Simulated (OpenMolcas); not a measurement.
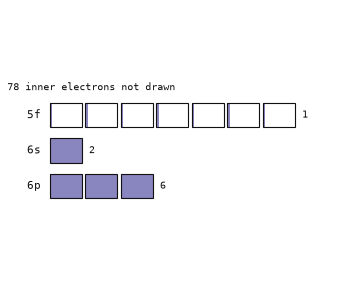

Figure 1. The outer shells of the leading configuration of the lowest level: a box for each of the 2l + 1 orbitals, shaded by the share of the shell that is filled, with the electron count at the right.

**Run report: Pa⁴⁺, multiconfigurational calculation**

System: Pa⁴⁺, among 6 point charges of −2 e at 2.48 Å, trigonal antiprism (D3d), axial distortion 0.92, whose field is part of the energies.
Method: state-averaged SS-CASPT2, IPEA shift 0.25, imaginary shift 0.1 hartree, closed shells 6s 6p correlated, active space 1 electron in the shell 5f, basis ANO-RCC-VTZP, DKH2 scalar Hamiltonian, spin-orbit coupling by RASSI with atomic mean-field integrals (OpenMolcas).

## The input
```
&GATEWAY
Coord
1

Pa 0.0 0.0 0.0
Basis=ANO-RCC-VTZP
Group=XYZ
NoMove
AngMom=0.0 0.0 0.0
AMFI
XField
3 Angstrom 0
0.000000 1.909679 1.582253 -2.000000
1.653831 -0.954840 1.582253 -2.000000
1.653831 0.954840 -1.582253 -2.000000
&SEWARD
&RASSCF
FileOrb=start.orb
Symmetry=2
Spin=2
nActEl=1 0 0
Inactive=21 22
Ras2=0 7
CIRoot=7 7 1
SDav=7
CIMx=300
Iter=120 100
PrWF=0.3
OrbListing=Nothing
MaxOrb=0
>>> COPY $Project.JobIph JOB001
&RASSI
NrOfJobIphs=1 7
1 2 3 4 5 6 7
IphNames
JOB001
EJob
SpinOrbit
DIPRint=1.0
SOCoupling=1000.0
Subsets=2
Property=9
'ANGMOM' 1 'ANGMOM' 2 'ANGMOM' 3 'MLTPL  1' 1 'MLTPL  1' 2 'MLTPL  1' 3
'AMFI' 1 'AMFI' 2 'AMFI' 3
SOProperty=3
'ANGMOM' 1 'ANGMOM' 2 'ANGMOM' 3
>>> COPY JOB001 $Project.JobIph
&CASPT2
Multistate=7 1 2 3 4 5 6 7
NoMult
Frozen=20 19
IPEA=0.25
Imaginary=0.1
MaxIter=60
WThr=0.0 0.3 0.05
PrWF=0.5
NoMix
```

The file start.orb holds starting orbitals from an earlier step. A driver script formed the levels outside the program, from RASSI's spin-orbit matrix and the CASPT2 energies (for multi-state variants, the effective Hamiltonian), averaged over the components of each term or state. The log and the time are those of the CASPT2 step.

Hardware: 1 CPU thread, shared host.

Launched with:
```bash
OMP_NUM_THREADS=1 MOLCAS_MEM=2252 MOLCAS_PROJECT=a pymolcas a.inp > a.log  # once for each step of the input, in one work folder
```

## The program's output (extracts)
```
--- CASPT2 ---
Orbital specifications:
      -----------------------

      Symmetry species                           1   2
                                                ag  au
      Frozen orbitals                           20  19
      Inactive orbitals                          1   3
      Active orbitals                            0   7
      Secondary orbitals                        36  34
      Deleted orbitals                           0   0
      Number of basis functions                 57  63
Type of calculation                        SS-CASPT2
      Fock operator                              state-specific
      IPEA shift                                 0.25
      Real shift                                 0.00
      Imaginary shift                            0.10
      The input orbitals will be transformed to quasi-canonical
Reference energy:      -27185.6871574660
      E2 (Non-variational):      -0.1969077251
      Shift correction:          -0.0001629301
      E2 (Variational):          -0.1970706552
      Total energy:          -27185.8842281212
      Residual norm:              0.0000001472
      Reference weight:           0.95012
      Contributions to the CASPT2 correlation energy
      Active & Virtual Only:         -0.0000000000
      One Inactive Excited:          -0.0451876363
      Two Inactive Excited:          -0.1517200888
Reference energy:      -27185.6847059496
      E2 (Non-variational):      -0.1962215731
      Shift correction:          -0.0001589832
      E2 (Variational):          -0.1963805563
      Total energy:          -27185.8810865059
      Residual norm:              0.0000001622
      Reference weight:           0.95064
      Contributions to the CASPT2 correlation energy
      Active & Virtual Only:          0.0000000000
      One Inactive Excited:          -0.0445034726
      Two Inactive Excited:          -0.1517181005
::    CASPT2 Root  1     Total energy: -27185.88422812
::    CASPT2 Root  2     Total energy: -27185.88108651
::    CASPT2 Root  3     Total energy: -27185.87282056
::    CASPT2 Root  4     Total energy: -27185.87269027
::    CASPT2 Root  5     Total energy: -27185.86741692
::    CASPT2 Root  6     Total energy: -27185.86643924
::    CASPT2 Root  7     Total energy: -27185.86647938
```

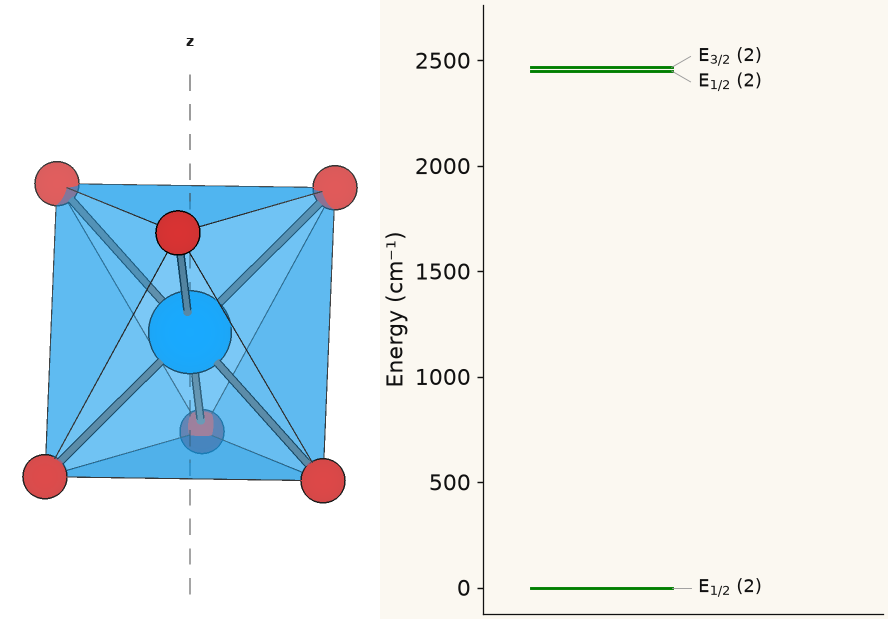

Figure 2. Pa⁴⁺ (5f) among 6 point charges of −2 e at 2.48 Å, arranged as: trigonal antiprism (D3d), axial distortion 0.92, with its levels. Labels give the representation in O, Td, D4 or D3 as the site allows (double group for half-integer spin) where it could be assigned and, in brackets, the degeneracy; spin-free states, where drawn, share the zero of the spin-orbit levels. The ground level is E₁/₂, a Kramers doublet, 100 % from states of spin multiplicity 2, effective J = 2.52, with |mJ| = 5/2 the largest share (88 %). Its principal g values are 0.13, 0.13 and 3.51, easy-axis. The next level lies at 2,450 cm⁻¹ (E₁/₂). The lowest J multiplet spreads over 2,470 cm⁻¹.

## Results in brief

- outcome: converged
- energy of the lowest spin-free term: −27185.88423 hartree
- energy of the lowest spin-orbit level: −27185.89761 hartree
- CASPT2 correlation energy: −0.1971 hartree
- largest spread among components of a term: 28.6 cm⁻¹
- lowest reference weight: 0.950
- wall time: 4 s

## Notes

Caveats: point charges have no covalency.
